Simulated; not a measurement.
# Sn_Mg (+1) in a 64-atom cell of MgO (Fm-3m)

One charge state (+1) of a substitutional impurity in MgO (Fm-3m), run in a cell of 64 host atoms with 1 Mg taken out and 1 Sn put in.

Main program and level: unnamed code; plane-wave PAW DFT, PBEsol; relaxation and single points of a defect supercell at fixed charge in a uniform background.

### 1. The structure

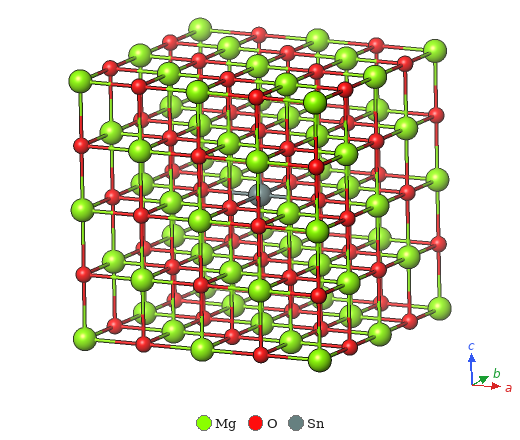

The starting structure, seen slightly off an axis (magnesium green, oxygen red, tin teal). Some periodic images of atoms are drawn too.

The cell holds 64 atoms: 31 Mg, 32 O and 1 Sn. Cell: a = 8.428 Å, b = 8.428 Å, c = 8.428 Å, α = 90.0°, β = 90.0°, γ = 90.0°. It derives from MgO (space group Fm-3m). Nearest the centre at fractional (0.500, 0.500, 0.500): Sn57 at 0.00 Å, O31 at 2.11 Å, O61 at 2.11 Å, O53 at 2.11 Å, O63 at 2.11 Å, O62 at 2.11 Å, O46 at 2.11 Å, Mg12 at 2.98 Å. The cell carries charge +1.

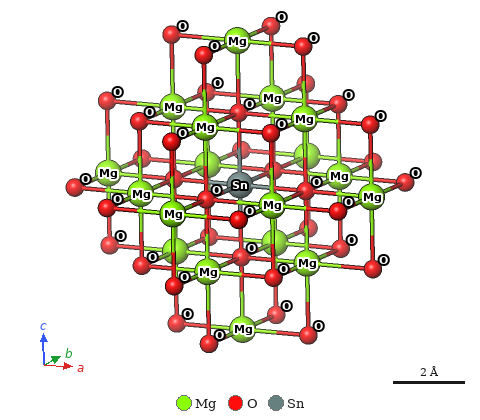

The atoms within 5 Å of the centre.

As a file:

```xyz
64
Lattice="8.4280 0.0000 0.0000 0.0000 8.4280 0.0000 0.0000 0.0000 8.4280" Properties=species:S:1:pos:R:3 pbc="T T T"
Mg    0.0000    0.0000    0.0000
Mg    0.0000    2.1070    2.1070
Mg    2.1070    0.0000    2.1070
Mg    2.1070    2.1070    0.0000
O     0.0000    0.0000    2.1070
O     0.0000    2.1070    0.0000
O     2.1070    0.0000    0.0000
O     2.1070    2.1070    2.1070
Mg    0.0000    0.0000    4.2140
Mg    0.0000    2.1070    6.3210
Mg    2.1070    0.0000    6.3210
Mg    2.1070    2.1070    4.2140
O     0.0000    0.0000    6.3210
O     0.0000    2.1070    4.2140
O     2.1070    0.0000    4.2140
O     2.1070    2.1070    6.3210
Mg    0.0000    4.2140    0.0000
Mg    0.0000    6.3210    2.1070
Mg    2.1070    4.2140    2.1070
Mg    2.1070    6.3210    0.0000
O     0.0000    4.2140    2.1070
O     0.0000    6.3210    0.0000
O     2.1070    4.2140    0.0000
O     2.1070    6.3210    2.1070
Mg    0.0000    4.2140    4.2140
Mg    0.0000    6.3210    6.3210
Mg    2.1070    4.2140    6.3210
Mg    2.1070    6.3210    4.2140
O     0.0000    4.2140    6.3210
O     0.0000    6.3210    4.2140
O     2.1070    4.2140    4.2140
O     2.1070    6.3210    6.3210
Mg    4.2140    0.0000    0.0000
Mg    4.2140    2.1070    2.1070
Mg    6.3210    0.0000    2.1070
Mg    6.3210    2.1070    0.0000
O     4.2140    0.0000    2.1070
O     4.2140    2.1070    0.0000
O     6.3210    0.0000    0.0000
O     6.3210    2.1070    2.1070
Mg    4.2140    0.0000    4.2140
Mg    4.2140    2.1070    6.3210
Mg    6.3210    0.0000    6.3210
Mg    6.3210    2.1070    4.2140
O     4.2140    0.0000    6.3210
O     4.2140    2.1070    4.2140
O     6.3210    0.0000    4.2140
O     6.3210    2.1070    6.3210
Mg    4.2140    4.2140    0.0000
Mg    4.2140    6.3210    2.1070
Mg    6.3210    4.2140    2.1070
Mg    6.3210    6.3210    0.0000
O     4.2140    4.2140    2.1070
O     4.2140    6.3210    0.0000
O     6.3210    4.2140    0.0000
O     6.3210    6.3210    2.1070
Sn    4.2140    4.2140    4.2140
Mg    4.2140    6.3210    6.3210
Mg    6.3210    4.2140    6.3210
Mg    6.3210    6.3210    4.2140
O     4.2140    4.2140    6.3210
O     4.2140    6.3210    4.2140
O     6.3210    4.2140    4.2140
O     6.3210    6.3210    6.3210
```

Screening for the image-charge correction: ε∞ = 3.25, ε0 = 10.36, from a response run on this crystal (DFPT, PBEsol) at that run's own cell.

The cell's shortest repeat is 8.4 Å.

Spin is on, and the cell's moment is fixed at 1 μB.

### 2. Relaxation, PBEsol

Each atom starts 0.05 Å or so off its site in a random direction: a symmetric start keeps its symmetry, and would miss off-centre moves and Jahn–Teller distortions. Forces are taken at the zone centre alone. The cell holds 1 electron fewer than the neutral one, with a uniform background that keeps it neutral on the whole. The electron count is odd, so at least one spin is unpaired; this run locks the moment at 1 μB.

The input, qp1_M1.relax_smeared/input.yaml:

```yaml
crystal:
  lattice:
    - [4.21398647, 0.0, 0.0]
    - [0.0, 4.21398647, 0.0]
    - [0.0, 0.0, 4.21398647]
  atoms:
    - { symbol: Mg, position: [0.0, 0.0, 0.0] }
    - { symbol: Mg, position: [0.0, 0.5, 0.5] }
    - { symbol: Mg, position: [0.5, 0.0, 0.5] }
    - { symbol: Mg, position: [0.5, 0.5, 0.0] }
    - { symbol: O, position: [0.0, 0.0, 0.5] }
    - { symbol: O, position: [0.0, 0.5, 0.0] }
    - { symbol: O, position: [0.5, 0.0, 0.0] }
    - { symbol: O, position: [0.5, 0.5, 0.5] }
  supercell: [2, 2, 2]
  defects: [{ substitution: { at: 56, symbol: Sn } }]
total_charge: 1
basis:
  ecutwfc: 420
  xc_grid: 2
hamiltonian:
  xc: pbesol
kpoints:
  mp_grid: { grid: [1, 1, 1] }
magnetization:
  spin_polarized: true
  initial_magnetization: 1
  spin_locking: { lock_magnetization: hard }
scf:
  occupations: { method: fermi_dirac, width: 0.01 }
  max_iter: 80
output:
  forces: true
  charged_corrections: { epsilon: 3.25, static_epsilon: 10.36 }
relax:
  f_tol: 0.01
  max_steps: 80
  random_displacement: { amplitude: 0.05, seed: 6184 }
checkpoint:
  write: "../qp1_M1.relax_smeared.run"
  compress: false
  write_wavefunctions: true
  write_every: 100000
```

Run with:

```console
dft run input.yaml --threads 4 --pin off --max-ram 9420MiB --backend cpu --events-out ev --progress --plain --runs-dir out
```

Numbers of over 12 decimals in the logs are rounded to 6 here.

Output:

```text
[... repeated set-up lines and file paths are left out, and long positions are rounded to six places ...]
Engine: dft, aarch64-unknown-linux-gnu
Pseudopotentials: kind: paw
Pseudopotential: Mg, paw, valence charge 10, recommended cutoff 420 eV (normal), Mg.paw
Pseudopotential: O, paw, valence charge 6, recommended cutoff 420 eV (normal), O.paw
Pseudopotential: Sn, paw, valence charge 14, recommended cutoff 420 eV (normal), Sn.paw
Functional definition: PBEsol
  exchange = pbesol_x
  correlation = pbesol_c
Crystal: 64 atoms, lattice volume = 598.645 Å³
Basis set: ecut = 420 eV, 11753 PW (Γ), exchange–correlation on 120×120×120 points (8 copies of the dense FFT grid, shifted against one another)
Bands: 322, of which v1, the nominal top of the filled ones, is band 258 counted from 1 (257 counted from 0)
Symmetry: 1 space group operations
k-points: 1
Non-local potential: Mg, projectors of the file, l = 0: 3, l = 1: 2, l = 2: 1
Non-local potential: O, projectors of the file, l = 0: 2, l = 1: 2, l = 2: 1
Non-local potential: Sn, projectors of the file, l = 0: 2, l = 1: 2, l = 2: 2, l = 3: 2
PAW form: soft (Blöchl's): semilocal exchange-correlation on the pseudo side does not see the compensation charge
PAW frozen core: Mg, regenerated for the run's functional, and the local potential with it (the file was generated under x = pbe(κ = 0.804, μ = 0.219515), c = pbe(β = 0.066725))
PAW frozen core: O, regenerated for the run's functional, and the local potential with it (the file was generated under x = pbe(κ = 0.804, μ = 0.219515), c = pbe(β = 0.066725))
PAW frozen core: Sn, regenerated for the run's functional, and the local potential with it (the file was generated under x = pbe(κ = 0.804, μ = 0.219515), c = pbe(β = 0.066725))
PAW one-centre angular grid: Mg, 110 points (default); XC on 64 Gauss nodes
PAW one-centre angular grid: O, 110 points (default); XC on 64 Gauss nodes
PAW one-centre angular grid: Sn, 590 points (default); XC on 64 Gauss nodes
Initial density: superposition of atomic densities (chi_scale 0.1, normalization cell, long waves kept (reshape's long-wave potential 0.10 eV rms))
Starting moments: Σ|m| = 1 μB on 64 of 64 sites
Initial wavefunctions: pseudopotential atomic-orbital guess
Functional: x = pbesol(κ = 0.804, μ = 0.123457), c = pbesol(β = 0.046)
SCF iter   1: F=—  HF=-83273.363847 eV  |F-HF|=—  |Δ(HF+E_count)|=         —  Δρ=3.99e-2 (↑3.63e-2 ↓3.99e-2)  dr2=2.24e1  dr2_m=2.92e-2  M=1.000 μB ∫|m|=1.016 μB  β_m=0.30  ethr=3.10e-3  ⟨swp⟩=6.0  Hψ=2426  notcnv=0  defer=4
preconditioner: auto → Resta (q_TF=auto, 2.661 Å⁻¹)  ε∞=3.4  [insulator: Δε(μ)=1.964 eV  Ē_g=16.031 eV  σ=0.010 eV  W_gap=1.00  n_scr=178 (ndim 8)  ℏωp=24.8 eV  f_vac=0.000  D(μ)=0.00/eV (n_scr^D=0)  ε∞_Penn≈3.4]
spin=Collinear: Resta preconditioning applied to the charge; magnetization (m = ρ↑ − ρ↓) channel mixes plain (no charge-response kernel on spin).
SCF iter   2: F=—  HF=-83270.196869 eV  |F-HF|=—  |Δ(HF+E_count)|=    3.17e0  Δρ=2.77e-2 (↑2.51e-2 ↓2.77e-2)  dr2=1.08e1  dr2_m=3.17e-2  M=1.000 μB ∫|m|=1.031 μB  β_m=0.61  ethr=3.10e-3  ⟨swp⟩=2.0  Hψ=751  notcnv=0  defer=120
SCF iter   3: F=—  HF=-83268.934672 eV  |F-HF|=—  |Δ(HF+E_count)|=    1.26e0  Δρ=5.65e-3 (↑5.08e-3 ↓5.65e-3)  dr2=4.97e-1  dr2_m=4.45e-3  M=1.000 μB ∫|m|=1.078 μB  β_m=0.66  ethr=2.09e-3  ⟨swp⟩=3.0  Hψ=992  notcnv=0  defer=120
SCF iter   4: F=—  HF=-83268.974784 eV  |F-HF|=—  |Δ(HF+E_count)|=   4.01e-2  Δρ=2.41e-3 (↑2.41e-3 ↓1.91e-3)  dr2=8.27e-2  dr2_m=9.96e-4  M=1.000 μB ∫|m|=1.093 μB  β_m=0.67  ethr=9.65e-5  ⟨swp⟩=2.0  Hψ=1008  notcnv=0  defer=120
SCF iter   5: F=—  HF=-83268.973722 eV  |F-HF|=—  |Δ(HF+E_count)|=   1.06e-3  Δρ=4.92e-4 (↑4.86e-4 ↓4.92e-4)  dr2=4.00e-3  dr2_m=2.14e-5  M=1.000 μB ∫|m|=1.095 μB  β_m=0.76  ethr=1.61e-5  ⟨swp⟩=3.0  Hψ=795  notcnv=0  defer=120
SCF iter   6: F=—  HF=-83268.975355 eV  |F-HF|=—  |Δ(HF+E_count)|=   1.63e-3  Δρ=2.57e-4 (↑2.49e-4 ↓2.57e-4)  dr2=9.96e-4  dr2_m=3.24e-6  M=1.000 μB ∫|m|=1.095 μB  β_m=0.69  ethr=7.76e-7  ⟨swp⟩=2.0  Hψ=800  notcnv=0  defer=120
SCF iter   7: F=—  HF=-83268.975200 eV  |F-HF|=—  |Δ(HF+E_count)|=   1.55e-4  Δρ=5.17e-5 (↑5.17e-5 ↓5.16e-5)  dr2=4.12e-5  dr2_m=9.66e-7  M=1.000 μB ∫|m|=1.095 μB  β_m=0.72  ethr=1.93e-7  ⟨swp⟩=2.0  Hψ=786  notcnv=0  defer=120
SCF iter   8: F=—  HF=-83268.975213 eV  |F-HF|=—  |Δ(HF+E_count)|=   1.29e-5  Δρ=2.07e-5 (↑2.07e-5 ↓2.02e-5)  dr2=6.45e-6  dr2_m=9.80e-8  M=1.000 μB ∫|m|=1.095 μB  β_m=0.74  ethr=8.01e-9  ⟨swp⟩=2.0  Hψ=977  notcnv=0  defer=120
SCF iter   9: F=-83268.975215 eV  HF=-83268.975215 eV  |F-HF|=4.99e-7  |Δ(HF+E_count)|=   1.87e-6  Δρ=7.37e-6 (↑7.37e-6 ↓7.26e-6)  dr2=9.38e-7  dr2_m=3.13e-9  M=1.000 μB ∫|m|=1.095 μB  ethr=4.85e-10  ⟨swp⟩=3.5  Hψ=1622  notcnv=0
SCF 1 converged in 9 iterations: F = -83268.975215 eV  dr2 = 9.38e-7
  greatest PAW one-centre occupation: 1.000 electrons in one spin orbital (limit 2), on the Mg atom at site 0 (counted from 0), in its partial waves of l = 0
relax step   1: F+E_penalty+E_count = -83268.97521457 eV  Δ(F+E_penalty+E_count) = +0.000e0 eV  max|allowed force component| = 1.411e0 eV/Å  Δτ_max = 0.0000 Å  (9 SCF iters, dr2 threshold 2.50e-6 eV, accepted)
[... the SCF cycles and remarks between the steps are left out from here to the last step ...]
relax step   2: F+E_penalty+E_count = -83270.05065955 eV  Δ(F+E_penalty+E_count) = -1.075e0 eV  max|allowed force component| = 8.403e-1 eV/Å  Δτ_max = 0.0602 Å  (5 SCF iters, dr2 threshold 1.00e-4 eV, accepted)
relax step   3: F+E_penalty+E_count = -83270.50462532 eV  Δ(F+E_penalty+E_count) = -4.540e-1 eV  max|allowed force component| = 2.697e-2 eV/Å  Δτ_max = 0.0710 Å  (6 SCF iters, dr2 threshold 4.41e-5 eV, accepted)
relax step   4: F+E_penalty+E_count = -83270.50462737 eV  Δ(F+E_penalty+E_count) = -2.051e-6 eV  max|allowed force component| = 2.659e-2 eV/Å  Δτ_max = 0.0000 Å  (4 SCF iters, accepted)
SCF iter   1: F=—  HF=-83270.505596 eV  |F-HF|=—  |Δ(HF+E_count)|=         —  Δρ=1.84e-4 (↑1.68e-4 ↓1.84e-4)  dr2=4.68e-4  dr2_m=6.32e-6  M=1.000 μB ∫|m|=1.099 μB  β_m=0.30  ethr=1.15e-6  ⟨swp⟩=6.0  Hψ=1540  notcnv=0  defer=120
SCF iter   2: F=—  HF=-83270.505536 eV  |F-HF|=—  |Δ(HF+E_count)|=   5.97e-5  Δρ=1.32e-4 (↑1.20e-4 ↓1.32e-4)  dr2=2.41e-4  dr2_m=3.23e-6  M=1.000 μB ∫|m|=1.099 μB  β_m=0.65  ethr=9.08e-8  ⟨swp⟩=1.0  Hψ=742  notcnv=0  defer=120
SCF iter   3: F=—  HF=-83270.505473 eV  |F-HF|=—  |Δ(HF+E_count)|=   6.30e-5  Δρ=2.94e-5 (↑2.94e-5 ↓2.83e-5)  dr2=1.74e-5  dr2_m=2.95e-8  M=1.000 μB ∫|m|=1.099 μB  β_m=0.58  ethr=4.68e-8  ⟨swp⟩=2.0  Hψ=956  notcnv=0  defer=120
SCF iter   4: F=—  HF=-83270.505349 eV  |F-HF|=—  |Δ(HF+E_count)|=   1.24e-4  Δρ=7.93e-6 (↑7.54e-6 ↓7.93e-6)  dr2=7.04e-7  dr2_m=5.56e-9  M=1.000 μB ∫|m|=1.099 μB  β_m=0.79  ethr=3.38e-9  ⟨swp⟩=2.0  Hψ=781  notcnv=0  defer=120
SCF iter   5: F=—  HF=-83270.505350 eV  |F-HF|=—  |Δ(HF+E_count)|=   2.05e-7  Δρ=2.63e-6 (↑2.63e-6 ↓2.59e-6)  dr2=1.26e-7  dr2_m=1.89e-10  M=1.000 μB ∫|m|=1.099 μB  β_m=0.73  ethr=1.94e-11  ⟨swp⟩=4.0  Hψ=1858  notcnv=0
SCF iter   6: F=-83270.505350 eV  HF=-83270.505350 eV  |F-HF|=1.07e-8  |Δ(HF+E_count)|=   2.07e-8  Δρ=9.85e-7 (↑9.85e-7 ↓9.82e-7)  dr2=1.67e-8  dr2_m=6.65e-11  M=1.000 μB ∫|m|=1.099 μB  ethr=1.94e-11  ⟨swp⟩=3.0  Hψ=1428  notcnv=0
SCF 5 converged in 6 iterations: F = -83270.505350 eV  dr2 = 1.67e-8
relax step   5: F+E_penalty+E_count = -83270.50534959 eV  Δ(F+E_penalty+E_count) = -7.222e-4 eV  max|allowed force component| = 1.095e-3 eV/Å  Δτ_max = 0.0037 Å  (6 SCF iters, accepted)
NSCF: frozen V_eff on 1 k-points
the band table was solved once a step of the walk had ended and its energy, with any forces and stress, was formed, with the checks that follow a solve (2326 applications of the Hamiltonian). They found nothing against the state; [...]
SCF converged after 6 iterations
Stability checked in part: among states of this total moment the steps that led to this state did not find it unstable. No probe was made; neither looks for a lower state of another moment (fixed_total_moment; see scf.lower_state_search)
Magnetization: 1.0000 μB (258.0000 up, 257.0000 down)
Absolute magnetization: 1.0531 μB (∫|ρ↑−ρ↓|, with the PAW one-centre terms)
Spin contamination: 0.0004 ħ² per cell (⟨S²⟩ above its minimum at these occupations)
Per-site moments (μB) at R_I (Å): [(0.00107655, 0.869322), (0.000690394, 0.865877), (0.00069041, 0.865875), [... 61 left out ...]
Free energy (F): -83270.505350 eV
Harris-Foulkes:  -83270.505350 eV  (|F-HF|=1.07e-8)
Internal energy: -83270.505350 eV  (E = F + TS)
E sigma→0 (E₀):  -83270.505350 eV
Fermi energy:    11.673507 (↑ 12.612026, ↓ 10.065465) eV
--- Per-component energies (eV) ---
  E_band       = -8982.542835
  E_kinetic    = 8268.810301
  E_local      = -50260.543386  (includes V_loc(G=0)·N_el)
  E_nonlocal   = 4475.117411
  E_hartree    = 17583.018686
  E_xc         = -3668.421036
  E_vxc        = -4335.000495  (∫ρ·V_xc dr)
  E_paw        = -17647.793199  (= ΣΔE_a)
  E_vpaw       = -2297.043804  (= ΣTr[D̂ρ^β])
  E_aug_tail   = 0.080257  (compensation charges beyond the density's cutoff)
  E_ewald      = -42024.013166
  E_core_change = 3.238783  (= ΣΔE_core)
  E_smearing   = -0.000000  (= −TS)
  E_closure    = -0.000000  (closes the sum)
  E_deformation_potential = 18.655981  (in the stress; not in F)
  Σ components = -83270.505350   (vs F -83270.505350, Δ=0.00e0)
--- Forces (eV/Å), atoms counted from 1 ---
  atom   1  Mg     0.00035119     0.00055843    -0.00069484
  atom   2  Mg     0.00013572    -0.00000701    -0.00037001
  [... 9 atoms left out ...]
  atom  12  Mg     0.00034318     0.00032869     0.00017189
  [... 18 atoms left out ...]
  atom  31  O     -0.00043055    -0.00017161    -0.00000050
  [... 2 atoms left out ...]
  atom  34  Mg     0.00014139     0.00022946     0.00017164
  [... 7 atoms left out ...]
  atom  42  Mg    -0.00066953     0.00020385    -0.00052832
  [... 3 atoms left out ...]
  atom  46  O      0.00016464    -0.00075047     0.00020606
  [... 6 atoms left out ...]
  atom  53  O     -0.00042534     0.00026891     0.00038742
  [... 3 atoms left out ...]
  atom  57  Sn     0.00007603     0.00025514    -0.00073964
  [... 3 atoms left out ...]
  atom  61  O     -0.00036374     0.00024935     0.00088823
  atom  62  O      0.00018724     0.00068127    -0.00013435
  atom  63  O      0.00109486    -0.00016142     0.00007845
  [... 1 atom left out ...]
  max |Σ_I F_I| component: 2.76e-5 eV/Å
--- Charged-cell corrections in eV (Makov–Payne, q = +1.000 e, ε = 10.360) ---
  F (periodic)     = -83270.505350  (uncorrected; the corrections below are reported, never added to it)
  E_corr1          = +0.233961  (monopole, q²α_M/2εL)
  F Makov-Payne    = -83270.271388  (F + E_corr1; no measured alignment; for a localised charge, not one spread in a band: unchecked)
  no potential alignment in this run, which stands beside a crystal: run the host's input off dft write-host-input, and read the two finished runs by dft place-levels (neither reads a slab, a wire or a sheet, whose cell leaves a vacuum)
--- Band table (eV) ---
  k-point 0 ↑: bands = ["-63.5482", "-63.5469", "-63.5469", "-63.5468", [... 314 left out ...] "20.2657", "20.2658", "20.4302", "20.4302"]
  k-point 0 ↓: bands = ["-63.5475", "-63.5462", "-63.5462", "-63.5462", [... 314 left out ...] "20.2827", "20.2828", "20.4599", "20.4600"]
--- Relaxed structure (5 steps of the walk, 5 accepted, 0 SCFs on fresh bases) ---
  F+E_penalty+E_count = -83270.50534959 eV   max|allowed force component| = 1.095e-3 eV/Å
  atoms:
    - { symbol: Mg, position: [0.000549, 0.000227, 0.000387] }
    - { symbol: Mg, position: [0.000549, 0.249293, 0.249442] }
    [... 9 atoms left out ...]
    - { symbol: Mg, position: [0.244964, 0.244633, 0.500378] }
    [... 18 atoms left out ...]
    - { symbol: O, position: [0.243945, 0.500227, 0.500382] }
    [... 2 atoms left out ...]
    - { symbol: Mg, position: [0.500549, 0.244636, 0.244788] }
    [... 7 atoms left out ...]
    - { symbol: Mg, position: [0.500563, 0.244634, 0.755973] }
    [... 3 atoms left out ...]
    - { symbol: O, position: [0.500554, 0.243624, 0.500376] }
    [... 6 atoms left out ...]
    - { symbol: O, position: [0.500556, 0.500222, 0.243772] }
    [... 3 atoms left out ...]
    - { symbol: Sn, position: [0.500549, 0.500219, 0.500388] }
    [... 3 atoms left out ...]
    - { symbol: O, position: [0.500561, 0.500222, 0.756979] }
    - { symbol: O, position: [0.500554, 0.756825, 0.500386] }
    - { symbol: O, position: [0.757147, 0.500227, 0.500382] }
    [... 1 atom left out ...]
```

The job ended after 37 s (4 threads of Arm Neoverse V1, shared host; peak memory 1.4 GiB).

The steps of the relaxation:

```
step  energy less that of the first step (eV)  largest force component (eV/Å)
   1                                   0.0000                          1.4108
   2                                  -1.0754                          0.8403
   3                                  -1.5294                          0.0270
   4                                  -1.5294                          0.0266
   5                                  -1.5301                          0.0011
```

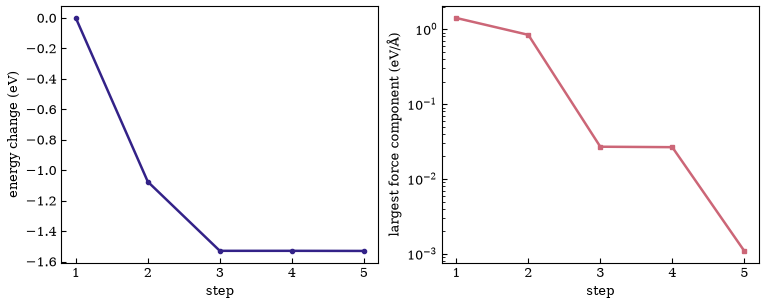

Energy and largest force along the relaxation.

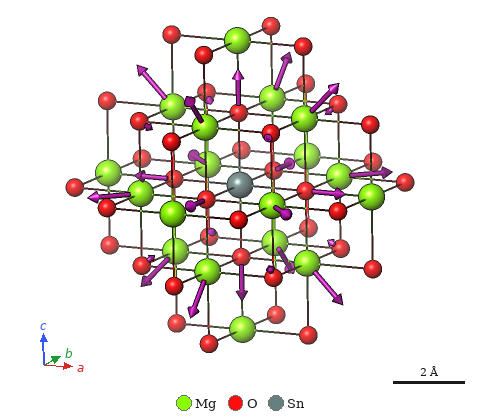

Displacements in the relaxation from the typed sites near the centre, exaggerated, the mean shift taken out; the longest in the cell stands for 0.07 Å.

The atoms that moved most (Å, from the sites as typed, ahead of the random displacement, the mean shift of all atoms taken out):

```
atom      dx      dy      dz  length
Mg59   0.047   0.000   0.047   0.067
Mg44   0.047  -0.047   0.000   0.067
Mg42   0.000  -0.047   0.047   0.067
Mg34   0.000  -0.047  -0.047   0.067
Mg12  -0.047  -0.047   0.000   0.067
Mg58   0.000   0.047   0.047   0.067
Mg27  -0.047   0.000   0.047   0.067
Mg60   0.047   0.047   0.000   0.067
```

The largest force component ends at 0.0011 eV/Å, within the tolerance of 0.01 eV/Å. The energy fell by 1.53 eV, counted from the randomly displaced start.

Neighbours of Sn57 at the end:

```csv
atom,distance (Å)
O61,2.163
O46,2.163
O63,2.163
O31,2.163
O62,2.163
O53,2.163
Mg27,3.046
Mg42,3.046
Mg51,3.046
Mg12,3.046
Mg19,3.046
Mg28,3.046
Mg50,3.046
Mg58,3.046
Mg44,3.046
Mg34,3.046
```

(Part 1 of 2 ends here.)

[Logs are printed without paths, hosts, clocks, repeated set-up lines and the standing remarks that a program may print on its own settings, such as how far it seeks lower states.]

[Hosts, paths, dates, database ids (printed as entryN), source tags and the programs' standing remarks are cut or masked in the printed files.]

[A defect's name tells the site on which it was built; relaxed atoms can leave that site.]

[For some hosts the program warned that the k-mesh of the response run may be too coarse for force constants and the static dielectric constant; such warnings are not shown here.]
